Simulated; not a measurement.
## Geometry relaxation of AlNi (part 1 of 2)

System: AlNi (P4/mmm, 6 atoms in the cell).
Method: DFT r2SCAN, scalar-relativistic, plane waves, PAW, no spin polarisation.

The structure derives from a Materials Project entry. It belongs to a series of runs on one base structure; here: 0 of 3 Al sites taken by Sb, cell and atoms relaxed. Figures and captions count atoms from 1; the log counts them from 0 in places.

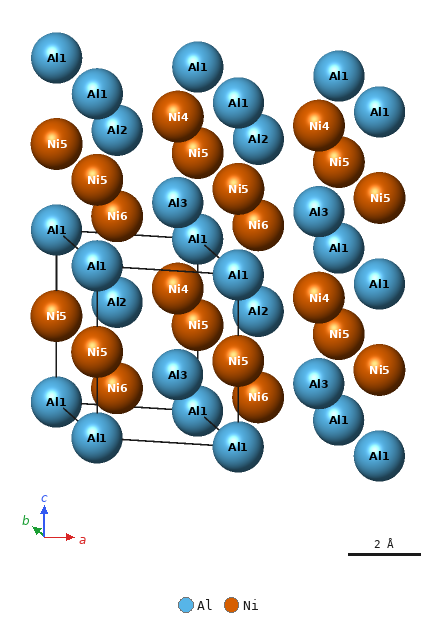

**Figure 1.** The input geometry (spheres-only view of the cell of the calculation, repeated 2 × 1 × 2, seen slightly off an axis; atoms are numbered from 1 in the order of the input).

### The input
```yaml
crystal:
  lattice:
    - [4.0447751399, 0.0, 0.0]
    - [-2.0223875699, -2.0221673298, 2.8700173439]
    - [0.0, -4.0443346596, -2.8700173439]
  atoms:
    - { symbol: Al, position: [0.0, 0.0, 1.0] }
    - { symbol: Al, position: [0.3333333333, 0.6666666667, 0.6666666667] }
    - { symbol: Al, position: [0.6666666667, 0.3333333333, 0.3333333333] }
    - { symbol: Ni, position: [0.6666666667, 0.3333333333, 0.8333333333] }
    - { symbol: Ni, position: [1.0, 1.0, 0.5] }
    - { symbol: Ni, position: [0.3333333333, 0.6666666667, 0.1666666667] }
basis:
  ecutwfc: 500
kpoints:
  mp_grid: { grid: [10, 10, 8] }
hamiltonian:
  xc: r2scan
scf:
  occupations: { method: gaussian, width: 0.1 }
output:
  forces: true
  stress: true
  eigenvalues: true
relax:
  adjacent_minimum: "off"
  f_tol: 0.015
  max_steps: 60
  cell: { stress_tol: 0.15 }
```

Run on 1 thread of Intel Xeon @ 2.50GHz (Skylake/Cascade Lake), 32 GiB of memory available, shared host.

Launch command:
```bash
dft run input.yaml --threads 1 --pin off --max-ram 2560MiB --backend cpu --events-out ev --progress --plain --runs-dir out
```

### What the program printed
```
Engine: dft, x86_64-unknown-linux-gnu
Pseudopotentials: kind: paw
Pseudopotential: Al, paw, valence charge 3, recommended cutoff 500 eV (meta_gga), Al.paw
Pseudopotential: Ni, paw, valence charge 18, recommended cutoff 500 eV (meta_gga), Ni.paw
Functional definition: r2SCAN
  parameter k0 = 0.174
  parameter k1 = 0.065
  parameter a1 = 4.9479
  exchange = r2scan_x(k0 = k0, k1 = k1, a1 = a1)
  correlation = r2scan_c
Crystal: 6 atoms, lattice volume = 70.423 Å³
Basis set: ecut = 500 eV, 1807 PW (Γ), exchange–correlation on 120×120×160 points (64 copies of the dense FFT grid, shifted against one another)
Bands: 38, of which v1, the nominal top of the filled ones, is band 32 counted from 1 (31 counted from 0)
Symmetry: 12 space group operations
Space group: Cmmm (ITA 65), of the structure as read, at distance tolerance 4.1e-5 Å
k-points: 227 of 800
Non-local potential: Al, projectors of the file, l = 0: 2, l = 1: 2, l = 2: 1
Non-local potential: Ni, projectors of the file, l = 0: 3, l = 1: 2, l = 2: 3, l = 3: 1
PAW form: soft (Blöchl's): semilocal exchange-correlation on the pseudo side does not see the compensation charge
PAW frozen core: Al, regenerated for the run's functional (the file was generated under x = pbe(κ = 0.804, μ = 0.2195149727645171), c = pbe(β = 0.06672455060314922))
PAW frozen core: Ni, regenerated for the run's functional (the file was generated under x = pbe(κ = 0.804, μ = 0.2195149727645171), c = pbe(β = 0.06672455060314922))
PAW one-centre angular grid: Al, 302 points (default); XC on 160 Gauss nodes
PAW one-centre angular grid: Ni, 590 points (default); XC on 160 Gauss nodes
Initial density: superposition of atomic densities (neutral atoms: chi_scale 0, normalization atom), corrected by the library's trained network
Initial wavefunctions: pseudopotential atomic-orbital guess
Functional: x = r2scan, c = r2scan; τ floored in thin density (d = 2e-4 eV/Å³)
SCF iter   1: F=—  HF=-19161.003035 eV  |F-HF|=—  |Δ(HF+E_count)|=         —  Δρ=2.61e-2  dr2=3.70e-1  dr2_τ=1.78e-1  ethr=1.77e-3  ⟨swp⟩=6.5  Hψ=36097  notcnv=0  defer=17
preconditioner: auto → Kerker (q_TF=auto, 2.678 Å⁻¹)  [metal: Δε(μ)=0.013 eV  Ē_g=7.168 eV  σ=0.100 eV  W_gap=0.07  n_scr=22 (ndim 8)  ℏωp=27.6 eV  f_vac=0.000  D(μ)=2.33/eV (n_scr^D=20)]
SCF iter   2: F=—  HF=-19161.194155 eV  |F-HF|=—  |Δ(HF+E_count)|=   1.91e-1  Δρ=1.91e-2  dr2=1.28e-1  dr2_τ=2.15e-3  ethr=5.87e-4  ⟨swp⟩=2.8  Hψ=16450  notcnv=0  defer=387
SCF iter   3: F=—  HF=-19161.167023 eV  |F-HF|=—  |Δ(HF+E_count)|=   2.71e-2  Δρ=7.38e-3  dr2=3.35e-2  dr2_τ=9.47e-5  ethr=2.03e-4  ⟨swp⟩=2.0  Hψ=13241  notcnv=0  defer=387
SCF iter   4: F=—  HF=-19161.161502 eV  |F-HF|=—  |Δ(HF+E_count)|=   5.52e-3  Δρ=1.77e-3  dr2=1.31e-3  dr2_τ=2.99e-5  ethr=5.32e-5  ⟨swp⟩=1.6  Hψ=11422  notcnv=0  defer=386
SCF iter   5: F=—  HF=-19161.161453 eV  |F-HF|=—  |Δ(HF+E_count)|=   4.94e-5  Δρ=6.47e-4  dr2=2.61e-4  dr2_τ=7.01e-6  ethr=2.08e-6  ⟨swp⟩=2.0  Hψ=14867  notcnv=0  defer=386
SCF iter   6: F=—  HF=-19161.161417 eV  |F-HF|=—  |Δ(HF+E_count)|=   3.54e-5  Δρ=8.29e-4  dr2=2.78e-4  dr2_τ=1.57e-6  ethr=4.14e-7  ⟨swp⟩=2.1  Hψ=11517  notcnv=0  defer=386
SCF iter   7: F=—  HF=-19161.161408 eV  |F-HF|=—  |Δ(HF+E_count)|=   8.99e-6  Δρ=1.20e-4  dr2=4.40e-6  dr2_τ=6.53e-8  ethr=4.14e-7  ⟨swp⟩=2.2  Hψ=12023  notcnv=0  defer=386
SCF iter   8: F=—  HF=-19161.161402 eV  |F-HF|=—  |Δ(HF+E_count)|=   5.87e-6  Δρ=2.48e-5  dr2=2.16e-7  dr2_τ=6.60e-9  ethr=6.98e-9  ⟨swp⟩=2.3  Hψ=15340  notcnv=0  defer=386
SCF iter   9: F=-19161.161402 eV  HF=-19161.161403 eV  |F-HF|=7.52e-9  |Δ(HF+E_count)|=   5.34e-8  Δρ=5.46e-6  dr2=1.13e-8  dr2_τ=1.42e-10  ethr=1.59e-10  ⟨swp⟩=9.7  Hψ=39694  notcnv=0
SCF 1 converged in 9 iterations: F = -19161.161402 eV  dr2 = 1.13e-8
  greatest PAW one-centre occupation: 1.001 electrons in one spin orbital (limit 2), on the Ni atom at site 5 (counted from 0), in its partial waves of l = 1
relax step   1: F+E_penalty+E_count = -19161.16140250 eV  Δ(F+E_penalty+E_count) = +0.000e0 eV  max|allowed force component| = 4.423e-24 eV/Å  Δτ_max = 0.0000 Å  P = -0.078 GPa  Ω = 70.423 Å³  (9 SCF iters, dr2 threshold 1.00e-7 eV, accepted)
Crystal: 6 atoms, lattice volume = 70.404 Å³
Basis set: ecut = 500 eV, 1801 PW (Γ), exchange–correlation on 120×120×160 points (64 copies of the dense FFT grid, shifted against one another)
Initial density: handed on by an earlier stage of this run
Initial wavefunctions: those handed on with the density
iter 1 solved again at ethr=4.72e-9 eV; its pass at ethr=3.10e-3 eV (dr2=2.97e-6 eV) is discarded
SCF iter   1: F=—  HF=-19161.161462 eV  |F-HF|=—  |Δ(HF+E_count)|=         —  Δρ=1.11e-4  dr2=2.38e-6  dr2_τ=3.78e-5  ethr=4.72e-9  ⟨swp⟩=3.0  Hψ=45487  notcnv=0
preconditioner: auto → Kerker (q_TF=auto, 2.678 Å⁻¹)  [metal: Δε(μ)=0.002 eV  Ē_g=7.084 eV  σ=0.100 eV  W_gap=0.01  n_scr=22 (ndim 8)  ℏωp=27.6 eV  f_vac=0.000  D(μ)=2.32/eV (n_scr^D=20)]
SCF iter   2: F=—  HF=-19161.161516 eV  |F-HF|=—  |Δ(HF+E_count)|=   5.37e-5  Δρ=7.98e-5  dr2=1.46e-6  dr2_τ=6.35e-8  ethr=3.78e-9  ⟨swp⟩=2.3  Hψ=15922  notcnv=0
SCF iter   3: F=—  HF=-19161.161516 eV  |F-HF|=—  |Δ(HF+E_count)|=   5.12e-7  Δρ=7.06e-5  dr2=1.77e-6  dr2_τ=2.32e-8  ethr=2.32e-9  ⟨swp⟩=2.9  Hψ=15683  notcnv=0
SCF iter   4: F=-19161.161516 eV  HF=-19161.161516 eV  |F-HF|=7.82e-8  |Δ(HF+E_count)|=   9.95e-8  Δρ=1.76e-5  dr2=1.23e-7  dr2_τ=5.59e-9  ethr=3.02e-10  ⟨swp⟩=4.0  Hψ=36054  notcnv=0
SCF 2 converged in 4 iterations: F = -19161.161516 eV  dr2 = 1.23e-7
relax step   2: F+E_penalty+E_count = -19161.16151625 eV  Δ(F+E_penalty+E_count) = -1.137e-4 eV  max|allowed force component| = 4.420e-24 eV/Å  Δτ_max = 0.0000 Å  P = -0.030 GPa  Ω = 70.404 Å³  energy of the carried Pulay correction = +1.089e-5 eV  (4 SCF iters, dr2 threshold 1.90e-7 eV, accepted)
Initial wavefunctions: pseudopotential atomic-orbital guess (no wavefunctions were taken with the density)
iter 1 solved again at ethr=1.87e-7 eV; its pass at ethr=3.10e-3 eV (dr2=1.18e-4 eV) is discarded
SCF iter   1: F=—  HF=-19161.161504 eV  |F-HF|=—  |Δ(HF+E_count)|=         —  Δρ=1.79e-5  dr2=1.24e-7  dr2_τ=3.11e-9  ethr=1.87e-7  ⟨swp⟩=3.1  Hψ=56736  notcnv=0
preconditioner: auto → Kerker (q_TF=auto, 2.678 Å⁻¹)  [metal: Δε(μ)=0.004 eV  Ē_g=7.082 eV  σ=0.100 eV  W_gap=0.02  n_scr=22 (ndim 8)  ℏωp=27.6 eV  f_vac=0.000  D(μ)=2.32/eV (n_scr^D=20)]
SCF iter   2: F=—  HF=-19161.161504 eV  |F-HF|=—  |Δ(HF+E_count)|=   1.43e-7  Δρ=1.86e-5  dr2=1.39e-7  dr2_τ=9.46e-10  ethr=1.97e-10  ⟨swp⟩=3.0  Hψ=16541  notcnv=0
SCF iter   3: F=—  HF=-19161.161504 eV  |F-HF|=—  |Δ(HF+E_count)|=   1.57e-8  Δρ=6.04e-6  dr2=1.54e-8  dr2_τ=2.72e-10  ethr=1.97e-10  ⟨swp⟩=2.0  Hψ=11786  notcnv=0
SCF iter   4: F=—  HF=-19161.161504 eV  |F-HF|=—  |Δ(HF+E_count)|=   2.04e-9  Δρ=1.25e-6  dr2=9.47e-10  dr2_τ=9.15e-12  ethr=2.44e-11  ⟨swp⟩=2.7  Hψ=14996  notcnv=0
SCF iter   5: F=-19161.161504 eV  HF=-19161.161504 eV  |F-HF|=3.64e-11  |Δ(HF+E_count)|=  2.91e-11  Δρ=2.53e-7  dr2=4.02e-11  dr2_τ=8.70e-13  ethr=1.00e-12  ⟨swp⟩=4.6  Hψ=32366  notcnv=0
SCF 3 converged in 5 iterations: F = -19161.161504 eV  dr2 = 4.02e-11
relax step   3: F+E_penalty+E_count = -19161.16150383 eV  Δ(F+E_penalty+E_count) = +1.241e-5 eV  max|allowed force component| = 6.107e-24 eV/Å  Δτ_max = 0.0000 Å  P = -0.031 GPa  Ω = 70.404 Å³  stress off target by 1.51e-1 GPa  SCF on the basis re-selected at this cell (its energy is not comparable with the rows above)  (5 SCF iters)
basis re-selected at this cell: Δ(F+E_penalty+E_count) = +1.241e-5 eV, ΔP = -0.001 GPa vs the last step (what re-selecting the basis moved, of the pressure what is left beyond the Pulay correction that the steps carried, after the strain that the cell walked since its last selection, with what the two solves' SCF thresholds leave and, on support functions, any second-order correction that the steps lacked; it is no measure of the basis error at this ecutwfc). This SCF's stress stands 1.51e-1 GPa from its target on what of the cell is left free (relax.cell.stress_tol is 1.50e-1 GPa) and its largest allowed force component is 6.11e-24 eV/Å (relax.f_tol is 1.50e-2 eV/Å): not within both, so this SCF does not close the relaxation
Crystal: 6 atoms, lattice volume = 70.393 Å³
iter 1 solved again at ethr=9.65e-9 eV; its pass at ethr=3.10e-3 eV (dr2=6.08e-6 eV) is discarded
SCF iter   1: F=—  HF=-19161.161439 eV  |F-HF|=—  |Δ(HF+E_count)|=         —  Δρ=1.67e-4  dr2=4.86e-6  dr2_τ=8.93e-5  ethr=9.65e-9  ⟨swp⟩=3.0  Hψ=45588  notcnv=0
preconditioner: auto → Kerker (q_TF=auto, 2.678 Å⁻¹)  [metal: Δε(μ)=0.006 eV  Ē_g=7.083 eV  σ=0.100 eV  W_gap=0.04  n_scr=22 (ndim 8)  ℏωp=27.6 eV  f_vac=0.000  D(μ)=2.32/eV (n_scr^D=20)]
SCF iter   2: F=—  HF=-19161.161566 eV  |F-HF|=—  |Δ(HF+E_count)|=   1.27e-4  Δρ=1.07e-4  dr2=1.77e-6  dr2_τ=1.47e-7  ethr=7.71e-9  ⟨swp⟩=2.3  Hψ=15926  notcnv=0
SCF iter   3: F=—  HF=-19161.161567 eV  |F-HF|=—  |Δ(HF+E_count)|=   1.30e-6  Δρ=7.37e-5  dr2=1.82e-6  dr2_τ=2.75e-8  ethr=2.82e-9  ⟨swp⟩=2.0  Hψ=12383  notcnv=0
SCF iter   4: F=—  HF=-19161.161567 eV  |F-HF|=—  |Δ(HF+E_count)|=   2.93e-7  Δρ=6.88e-5  dr2=2.01e-6  dr2_τ=1.29e-8  ethr=2.82e-9  ⟨swp⟩=3.0  Hψ=16392  notcnv=0
SCF iter   5: F=—  HF=-19161.161567 eV  |F-HF|=—  |Δ(HF+E_count)|=   2.55e-7  Δρ=2.83e-5  dr2=3.51e-7  dr2_τ=2.57e-9  ethr=2.82e-9  ⟨swp⟩=1.1  Hψ=8641  notcnv=0
SCF iter   6: F=-19161.161567 eV  HF=-19161.161567 eV  |F-HF|=1.73e-8  |Δ(HF+E_count)|=   4.41e-8  Δρ=6.28e-6  dr2=1.75e-8  dr2_τ=1.15e-10  ethr=9.09e-11  ⟨swp⟩=3.8  Hψ=34667  notcnv=0
SCF 4 converged in 6 iterations: F = -19161.161567 eV  dr2 = 1.75e-8
relax step   4: F+E_penalty+E_count = -19161.16156718 eV  Δ(F+E_penalty+E_count) = -6.335e-5 eV  max|allowed force component| = 1.283e-24 eV/Å  Δτ_max = 0.0000 Å  P = -0.003 GPa  Ω = 70.393 Å³  energy of the carried Pulay correction = +6.424e-6 eV  (6 SCF iters, dr2 threshold 5.73e-8 eV, accepted)
iter 1 solved again at ethr=2.15e-7 eV; its pass at ethr=3.10e-3 eV (dr2=1.36e-4 eV) is discarded
SCF iter   1: F=—  HF=-19161.161548 eV  |F-HF|=—  |Δ(HF+E_count)|=         —  Δρ=5.85e-5  dr2=7.54e-8  dr2_τ=6.69e-9  ethr=2.15e-7  ⟨swp⟩=3.1  Hψ=56514  notcnv=0
eigensolver tolerance schedule: the retry pair's looser diagonalisation over-reported the residual by 1795.72 of it (diagonalisation noise at 0.14 of the residual, at the tolerance the schedule requests for it); recorded, not acted on — ethr = c·dr2/N_el stays at c = 1.0e-1
preconditioner: auto → Kerker (q_TF=auto, 2.678 Å⁻¹)  [metal: Δε(μ)=0.007 eV  Ē_g=7.083 eV  σ=0.100 eV  W_gap=0.04  n_scr=22 (ndim 8)  ℏωp=27.6 eV  f_vac=0.000  D(μ)=2.32/eV (n_scr^D=20)]
SCF iter   2: F=—  HF=-19161.161551 eV  |F-HF|=—  |Δ(HF+E_count)|=   2.96e-6  Δρ=3.23e-5  dr2=8.75e-8  dr2_τ=8.94e-8  ethr=1.20e-10  ⟨swp⟩=3.0  Hψ=17005  notcnv=0
SCF iter   3: F=—  HF=-19161.161552 eV  |F-HF|=—  |Δ(HF+E_count)|=   6.64e-7  Δρ=2.06e-5  dr2=1.02e-8  dr2_τ=4.28e-8  ethr=1.20e-10  ⟨swp⟩=2.0  Hψ=11973  notcnv=0
SCF iter   4: F=—  HF=-19161.161552 eV  |F-HF|=—  |Δ(HF+E_count)|=   5.83e-7  Δρ=4.99e-6  dr2=6.55e-10  dr2_τ=2.48e-9  ethr=1.63e-11  ⟨swp⟩=2.0  Hψ=12931  notcnv=0
SCF iter   5: F=-19161.161552 eV  HF=-19161.161552 eV  |F-HF|=6.55e-10  |Δ(HF+E_count)|=   3.57e-8  Δρ=9.28e-7  dr2=1.44e-10  dr2_τ=5.26e-11  ethr=1.00e-12  ⟨swp⟩=4.6  Hψ=32565  notcnv=0
SCF 5 converged in 5 iterations: F = -19161.161552 eV  dr2 = 1.44e-10
relax step   5: F+E_penalty+E_count = -19161.16155217 eV  Δ(F+E_penalty+E_count) = +1.501e-5 eV  max|allowed force component| = 5.454e-24 eV/Å  Δτ_max = 0.0000 Å  P = -0.003 GPa  Ω = 70.393 Å³  stress off target by 6.17e-3 GPa  SCF on the basis re-selected at this cell (its energy is not comparable with the rows above)  (5 SCF iters)
```

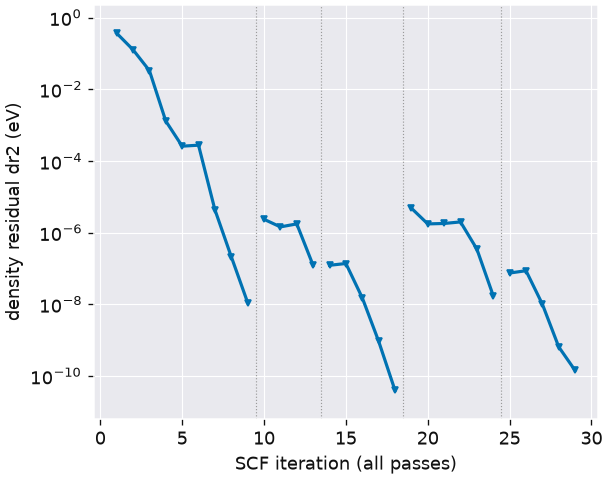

**Figure 2.** Convergence of the self-consistent field: density residual dr2 against the SCF iteration. The dotted lines part the SCF passes of the relaxation: geometry steps, rejected trials and re-solves on a re-selected basis. The 5 passes take 4 to 9 iterations each, 29 in all.

Cost: the r2SCAN cell relaxation behind this (6 atoms in its input) took 5.2 min of wall time on one thread of Intel Xeon Platinum 8259CL (Skylake/Cascade Lake). The machine was shared, and the program was a development build.
